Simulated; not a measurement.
# Kohn anomalies in YGa2 (P6/mmm)

Wanted: frequencies of YGa2 (P6/mmm) solved wavevector by wavevector at several smearings. The first relaxation steps of the session are not shown, so no cell shown is the starting entry, unless a step says so.

Calculated with an electronic-structure code; DFT PBEsol, scalar-relativistic, plane waves, PAW.

**1. The cell after earlier relaxation steps**

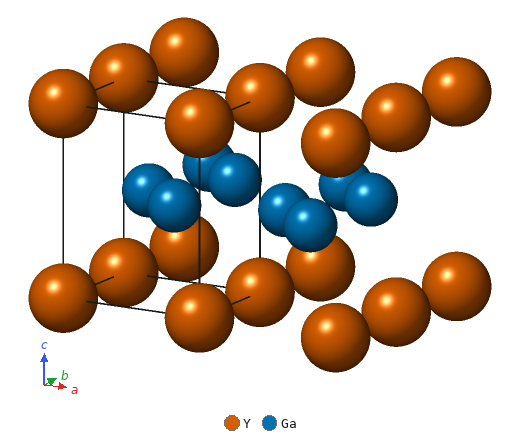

The starting structure, seen slightly off an axis (yttrium orange, gallium blue). 2×2×1 cells are drawn. Some periodic images of atoms are drawn too.

**2. Tight relaxation**

Residual forces and stress shift phonon frequencies, so the cell is relaxed again, with tight thresholds and the mesh and smearing of this input. Earlier relaxation steps are not shown.

input.yaml

```yaml
crystal:
  lattice:
    - [4.1577847091, 0.0, 0.0]
    - [-2.0788923545, 3.6007471815, 0.0]
    - [0.0, 0.0, 4.0512296941]
  atoms:
    - { symbol: "Y", position: [0.0, 0.0, 0.0] }
    - { symbol: Ga, position: [0.3333333333, 0.6666666667, 0.5] }
    - { symbol: Ga, position: [0.6666666667, 0.3333333333, 0.5] }
kpoints:
  mp_grid: { grid: [9, 9, 8] }
hamiltonian:
  xc: pbesol
scf:
  occupations: { method: methfessel_paxton, width: 0.2 }
output:
  forces: true
  stress: true
  eigenvalues: true
relax:
  adjacent_minimum: "off"
  f_tol: 0.001
  max_steps: 60
  cell: { stress_tol: 0.01 }
```

On the command line:

```
$ dft run input.yaml --threads 4 --pin off --max-ram 8192MiB --backend cpu --events-out ev --progress --plain --runs-dir out
```

Numbers of over 12 decimals in the logs are rounded to 6 here.

The log of the run:

```text
[the first part of the log is left out]
  E_paw        = -6666.965143  (= ΣΔE_a)
  E_vpaw       = -867.776685  (= ΣTr[D̂ρ^β])
  E_aug_tail   = -0.000209  (compensation charges beyond the density's cutoff)
  E_ewald      = -3365.012669
  E_core_change = 1.874728  (= ΣΔE_core)
  E_smearing   = 0.001967  (= −TS)
  E_closure    = 0.000000  (closes the sum)
  Σ components = -11283.640510   (vs F -11283.640510, Δ=0.00e0)
--- Forces (eV/Å), atoms counted from 1 ---
  atom   1  Y      0.00000000     0.00000000     0.00000000
  atom   2  Ga    -0.00000000     0.00000000     0.00000000
  atom   3  Ga     0.00000000    -0.00000000    -0.00000000
  max |Σ_I F_I| component: 1.85e-17 eV/Å
--- Stress (GPa, compression-positive) ---
       -0.004319       0.000000       0.000000
        0.000000      -0.004319      -0.000000
        0.000000      -0.000000      -0.002842
  P = ⅓ Tr σ = -0.0038 GPa (-0.038 kbar)
--- Band table (eV; the first three rows and the last of 60) ---
  k-point 0: bands = ["-31.3500", "-11.4056", "-11.3225", "-11.3225", "-3.7823", "-3.6986", "-3.6986", "-3.6396", "-3.6396", "-3.4947", "-3.4947", "-3.3502", "-3.3502", "-3.2931", "1.0440", "10.1121", "10.1121", "10.7842", "10.9971", "12.3313", "14.1088", "14.1088", "14.9254"]
  k-point 1: bands = ["-31.3492", "-11.4256", "-11.3208", "-11.3208", "-3.7789", "-3.6985", "-3.6985", "-3.6416", "-3.6416", "-3.4970", "-3.4970", "-3.3487", "-3.3487", "-3.2903", "1.1788", "9.5302", "10.2477", "10.2477", "11.9452", "12.4462", "13.2863", "13.2863", "15.6834"]
  k-point 2: bands = ["-31.3473", "-11.4732", "-11.3168", "-11.3168", "-3.7708", "-3.6982", "-3.6982", "-3.6464", "-3.6464", "-3.5022", "-3.5022", "-3.3452", "-3.3452", "-3.2836", "1.5430", "8.1131", "10.6468", "10.6468", "12.4559", "12.4559", "12.7805", "12.9176", "14.6157"]
  k-point 59: bands = ["-31.3375", "-11.5012", "-11.3908", "-11.3908", "-4.0021", "-3.7631", "-3.7631", "-3.7112", "-3.4989", "-3.4989", "-3.3218", "-3.3218", "-3.2968", "-3.1149", "4.5016", "4.5016", "8.2470", "9.6734", "9.6734", "13.9800", "15.0717", "15.0717", "15.2588"]
--- Relaxed structure (2 steps of the walk, 2 accepted, 1 SCFs on fresh bases) ---
  F+E_penalty+E_count = -11283.64051048 eV   max|allowed force component| = 2.652e-16 eV/Å   (the final SCF, on the basis selected at the relaxed cell)
  cell:  # Å, volume = 60.6520 Å³
    - [4.157494, -2.8865439305275513e-11, 0]
    - [-2.078747, 3.600496, 0]
    - [0, 0.0, 4.051829]
  atoms:
    - { symbol: Y, position: [0, 0, 0.0] }
    - { symbol: Ga, position: [0.333333, 0.666667, 0.500000] }
    - { symbol: Ga, position: [0.666667, 0.333333, 0.500000] }
```

The job ended after 4.5 s (4 threads of Arm Neoverse V1, shared host; peak memory 0.49 GiB).

Little changed from the start: no atom moved by 0.005 Å and no cell edge by 0.1 %.

This step gave:

```
pressure          : -0.003827 GPa
volume per atom   : 20.22 Å³
metallic on mesh  : yes
gap on the k-mesh : 0 eV
```

The largest force is now zero by symmetry and the largest stress component 0.0043 GPa, small enough for phonons.

**3. Wavevectors along a line: Fermi–Dirac smearing of 0.1 eV**

Each wavevector is solved by itself, so no interpolation smooths a dip of the branch.

input.yaml

```yaml
crystal:
  lattice:
    - [4.157494329, 0.0, 0.0]
    - [-2.0787471645, 3.600495705, 0.0]
    - [0.0, 0.0, 4.0518290341]
  atoms:
    - { symbol: "Y", position: [0.0, 0.0, 0.0] }
    - { symbol: Ga, position: [0.3333333333, 0.6666666667, 0.5] }
    - { symbol: Ga, position: [0.6666666667, 0.3333333333, 0.5] }
kpoints:
  mp_grid: { grid: [12, 12, 12] }
hamiltonian:
  xc: pbesol
scf:
  occupations: { method: fermi_dirac, width: 0.1 }
output:
  eigenvalues: true
phonons:
  method: dfpt
  qpoints:
    - [0, 0, 0]
    - [0.083333333, 0.0, 0.0]
    - [0.166666667, 0.0, 0.0]
    - [0.25, 0.0, 0.0]
    - [0.333333333, 0.0, 0.0]
    - [0.416666667, 0.0, 0.0]
    - [0.5, 0.0, 0.0]
```

The log of the run:

```text
The run solves and reports these wavevectors of phonons.qpoints, in the list's order, at another value: [0.083333333, 0.0, 0.0] as [0.083333, 0.0, 0.0], [0.166666667, 0.0, 0.0] as [0.166667, 0.0, 0.0], [0.333333333, 0.0, 0.0] as [0.333333, 0.0, 0.0], [0.416666667, 0.0, 0.0] as [0.416667, 0.0, 0.0].
[...]
Crystal: 3 atoms, lattice volume = 60.652 Å³
Basis set: ecut = 420 eV, 1183 PW (Γ), exchange–correlation on 60×60×60 points (8 copies of the dense FFT grid, shifted against one another)
Bands: 23, of which v1, the nominal top of the filled ones, is band 19 counted from 1 (18 counted from 0)
Symmetry: 24 space group operations
k-points: 133 of 1728
[...]
SCF iter   1: F=—  HF=-11283.659862 eV  |F-HF|=—  |Δ(HF+E_count)|=         —  Δρ=3.84e-3  dr2=9.67e-3  ethr=1.77e-3  ⟨swp⟩=5.8  Hψ=13187  notcnv=0
[...]
SCF iter  10: F=-11283.656097 eV  HF=-11283.656097 eV  |F-HF|=5.46e-12  |Δ(HF+E_count)|=    0.00e0  Δρ=2.67e-8  dr2=4.17e-13  ethr=1.00e-12  ⟨swp⟩=5.0  Hψ=12651  notcnv=0
SCF 1 converged in 10 iterations: F = -11283.656097 eV  dr2 = 4.17e-13
[...]
NSCF: frozen V_eff on 133 k-points
[...]
DFPT response loops at q = (0, 0, 0) (fractional): preconditioner auto → Kerker (q_TF=auto, 2.513 Å⁻¹) (partly filled bands, converged f_vac=0.000); β = 1.00, the filter's whole step (`scf.mixing.beta` (0.50) is not read by the response loops under this deck's `scf.mixing.preconditioner`; to damp them name `kerker` or `kerker_dos`, under which they read `scf.mixing.beta`, and type it under 1.00, their step now; both keys bind the ground state too); Broyden in place of MSR1
[...]
SCF converged after 10 iterations
Free energy (F): -11283.656097 eV
[...]
Internal energy: -11283.613450 eV  (E = F + TS)
E sigma→0 (E₀):  -11283.634773 eV
Entropy (-TS):   -0.042647 eV (-14.216 meV/atom)
Fermi energy:    10.996469 eV
[...]
--- Band table (eV; the first three rows and the last of 133) ---
  k-point 0: bands = [... 15 lower, 10.1126, 10.1126, 10.7846, 10.9947, 12.3291, 14.1118, 14.1118, 14.9318]
  k-point 1: bands = [... 15 lower, 10.0030, 10.1731, 10.1731, 11.6262, 12.3804, 13.6188, 13.6188, 15.5466]
  k-point 2: bands = [... 15 lower, 9.0434, 10.3530, 10.3530, 12.2626, 12.5326, 12.9833, 12.9833, 15.3621]
  k-point 132: bands = [... 15 lower, 4.5044, 8.2539, 9.6681, 9.6681, 13.9768, 15.0751, 15.0751, 15.2647]
--- Phonons (Γ-DFPT): 4 representative perturbations + reference (Σ response iterations 13) ---
  ASR residual: 9.956e-5 → 0.000e0 eV/Å²; symmetrization residual: 2.861e-6 eV/Å²
  ASR residual per site (eV/Å²): 9.96e-5 1.53e-5 1.53e-5
  Γ frequencies (cm⁻¹): 0.00 0.00 0.00 35.04 146.15 154.56 154.56 277.40 277.40
  non-analytic LO–TO correction: not included (Born effective charges unavailable; polar crystals: no LO–TO splitting at Γ)
--- Phonons (arbitrary-q DFPT): 7 explicit q-points ---
  q = [0, 0, 0] (of the zone-centre solve; hermiticity 5.17e-7, symmetrization 2.97e-12): -0.00 -0.00 -0.00 35.04 146.15 154.56 154.56 277.40 277.40
  q = [0.083333, 0, 0] (4 solved perturbations in 3108 linear systems a pass and spin channel, the states on 1008 of 1728 k-point pairs; hermiticity 6.57e-7, symmetrization 1.67e-11): 24.04 24.99 36.79 42.09 145.34 150.82 152.07 275.88 277.45
[...]
sum rule: each row above includes the acoustic sum rule's correction from the zone centre's row sums; it moved no ω² by more than (0.55 cm⁻¹)²
```

It took 14 min on 4 threads; peak memory 3.5 GiB; 55 min of CPU time.

In the SCF lines HF is the Harris–Foulkes energy and dr2 the Hartree energy of the density residual, in eV; the loop may stop once dr2 is under the threshold and the program's other checks hold. Hψ counts applications of the Hamiltonian.

Each wavevector solved by linear response. The frequency by |q| along the line; 7 of 9 lines:

```tsv
|q| along the line (Å⁻¹)	mode 1 (cm⁻¹)	mode 2 (cm⁻¹)	mode 3 (cm⁻¹)	mode 4 (cm⁻¹)	mode 5 (cm⁻¹)	mode 6 (cm⁻¹)	mode 7 (cm⁻¹)
0.000	0	0	0	35.0	146	155	155
0.145	24.0	25.0	36.8	42.1	145	151	152
0.291	41.0	46.4	47.1	79.8	143	144	146
0.436	50.2	65.0	65.2	109	140	140	147
0.582	60.3	78.2	79.2	119	134	138	163
0.727	68.7	85.8	88.9	117	128	138	184
0.873	71.7	87.9	92.6	114	126	138	194
```

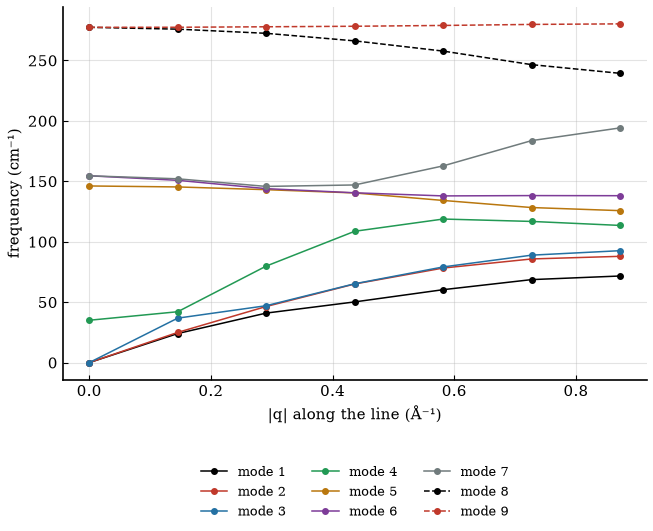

Frequency against |q| along the line.

**4. Wavevectors along a line: Fermi–Dirac smearing of 0.25 eV**

Each wavevector is solved by itself, so no interpolation smooths a dip of the branch.

Edit input.yaml of step 3 so:

```diff
@@ -14,3 +14,3 @@
 scf:
-  occupations: { method: fermi_dirac, width: 0.1 }
+  occupations: { method: fermi_dirac, width: 0.25 }
 output:
```

Wider smearing eases the sum over k-points of a metal but moves the result away from its zero-temperature value.

The log of the run:

```text
band count auto-derived: 24 (N_el = 37.0; filled up to band 19; 23 by the electrons, moments and atoms)
[...]
Crystal: 3 atoms, lattice volume = 60.652 Å³
Basis set: ecut = 420 eV, 1183 PW (Γ), exchange–correlation on 60×60×60 points (8 copies of the dense FFT grid, shifted against one another)
Bands: 24, of which v1, the nominal top of the filled ones, is band 19 counted from 1 (18 counted from 0)
[... 1 set-up line as in the run before ...]
k-points: 133 of 1728
[...]
SCF iter   1: F=—  HF=-11283.768076 eV  |F-HF|=—  |Δ(HF+E_count)|=         —  Δρ=3.39e-3  dr2=5.88e-3  ethr=1.77e-3  ⟨swp⟩=5.2  Hψ=12549  notcnv=0
[...]
SCF iter  10: F=-11283.765948 eV  HF=-11283.765948 eV  |F-HF|=0.00e0  |Δ(HF+E_count)|=  1.82e-12  Δρ=3.39e-8  dr2=7.71e-13  ethr=1.00e-12  ⟨swp⟩=5.0  Hψ=13157  notcnv=0
SCF 1 converged in 10 iterations: F = -11283.765948 eV  dr2 = 7.71e-13
[...]
SCF converged after 10 iterations
Free energy (F): -11283.765948 eV
[...]
Internal energy: -11283.507107 eV  (E = F + TS)
E sigma→0 (E₀):  -11283.636527 eV
Entropy (-TS):   -0.258841 eV (-86.280 meV/atom)
Fermi energy:    11.062706 eV
[...]
--- Band table (eV; the first three rows and the last of 133) ---
  k-point 0: bands = [... 15 lower, 10.1111, 10.1111, 10.7927, 10.9880, 12.3190, 14.1287, 14.1287, 14.9345, ... 1 higher]
  k-point 1: bands = [... 15 lower, 10.0012, 10.1715, 10.1715, 11.6308, 12.3703, 13.6316, 13.6316, 15.5534, ... 1 higher]
  k-point 2: bands = [... 15 lower, 9.0394, 10.3514, 10.3514, 12.2720, 12.5225, 12.9947, 12.9947, 15.3667, ... 1 higher]
  k-point 132: bands = [... 15 lower, 4.4992, 8.2554, 9.6637, 9.6637, 13.9784, 15.0858, 15.0858, 15.2861, ... 1 higher]
[...]
ASR residual: 1.305e-3 → 0.000e0 eV/Å²; symmetrization residual: 3.115e-6 eV/Å²
  ASR residual per site (eV/Å²): 1.30e-3 2.47e-5 2.47e-5
  Γ frequencies (cm⁻¹): 0.00 0.00 0.00 34.65 152.40 153.56 153.56 276.24 276.24
[...]
--- Phonons (arbitrary-q DFPT): 7 explicit q-points ---
[...]
```

The job ended after 15 min (4 threads; peak memory 3.6 GiB; 58 min of CPU time).

Each wavevector solved by linear response. Frequency against |q| along the line; 7 of 9 lines:

```tsv
|q| along the line (Å⁻¹)	mode 1 (cm⁻¹)	mode 2 (cm⁻¹)	mode 3 (cm⁻¹)	mode 4 (cm⁻¹)	mode 5 (cm⁻¹)	mode 6 (cm⁻¹)	mode 7 (cm⁻¹)
0.000	0	0	0	34.6	152	154	154
0.145	23.8	24.7	36.8	41.7	151	151	152
0.291	42.6	46.1	46.7	79.3	146	146	149
0.436	51.3	64.7	64.7	108	140	145	147
0.582	60.6	78.5	78.7	119	133	142	162
0.727	67.4	86.8	88.4	119	127	140	182
0.873	69.9	89.5	92.1	118	124	140	192
```

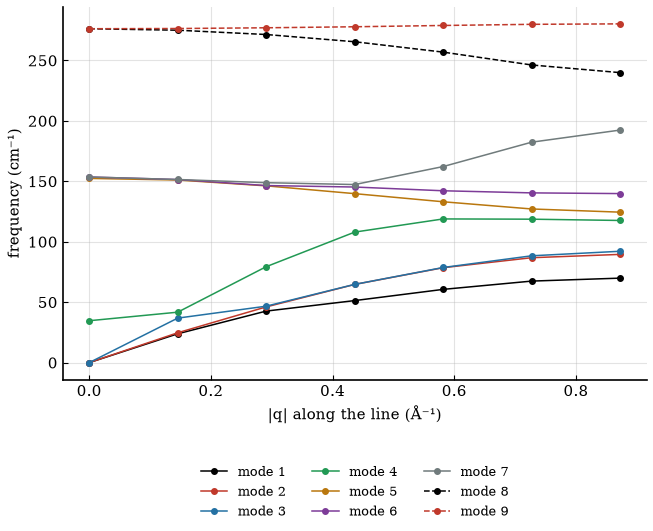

Frequency against |q| along the line.

Against step 3 (now smearing width 0.25 eV), the free energy moves by -36.6 meV an atom.

**5. The lowest branch at each setting**

Table of lowest frequency by |q| along the line:

```tsv
|q| along the line (Å⁻¹)	fermi dirac 0.1 eV, k 12x12x12 (cm⁻¹)	fermi dirac 0.25 eV, k 12x12x12 (cm⁻¹)
0.000	0	0
0.145	24.0	23.8
0.291	41.0	42.6
0.436	50.2	51.3
0.582	60.3	60.6
0.727	68.7	67.4
0.873	71.7	69.9
```

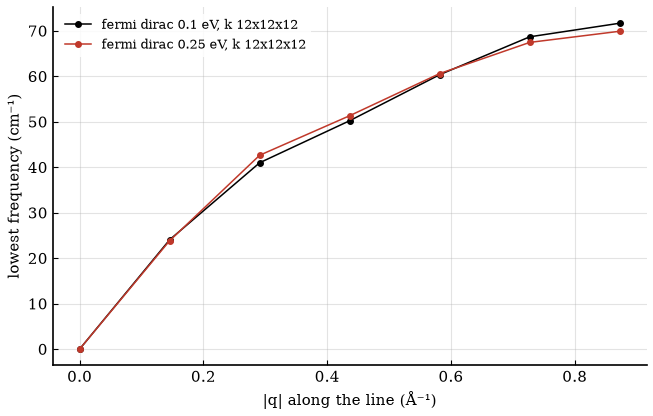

Lowest frequency against |q| along the line.

**6. What came out**

```yaml
phonon_run_of_the_rows_without_a_label_of_their_own: PBEsol, k 12×12×12
lowest_branch_at_the_last_solved_point_fermi_dirac_0p1_ev: 71.7 cm⁻¹ at |q| = 0.873 Å⁻¹
lowest_branch_at_the_last_solved_point_fermi_dirac_0p25_ev: 69.9 cm⁻¹ at |q| = 0.873 Å⁻¹
```

**Reading.** No branch softens by more than 4 % of the top frequency as the smearing narrows, so no anomaly that hangs on the smearing shows at these points. The line holds 7 wavevectors, so a narrow dip between them would be missed. Between Fermi–Dirac 0.25 eV and Fermi–Dirac 0.1 eV the largest change, with modes counted by rank of frequency, is in mode 5 at |q| = 0 Å⁻¹, from 152 to 146 cm⁻¹. Where branches cross, a count by rank can hide a softening. At the narrowest width the k mesh may not resolve the Fermi surface, so part of the change can be mesh noise.

[Logs are printed without paths, hosts, clocks, repeated set-up lines and the standing remarks that a program may print on its own settings, such as how far it seeks lower states.]

[Hosts, paths, dates, database ids (printed as entryN), source tags and the programs' standing remarks are cut or masked in the printed files.]
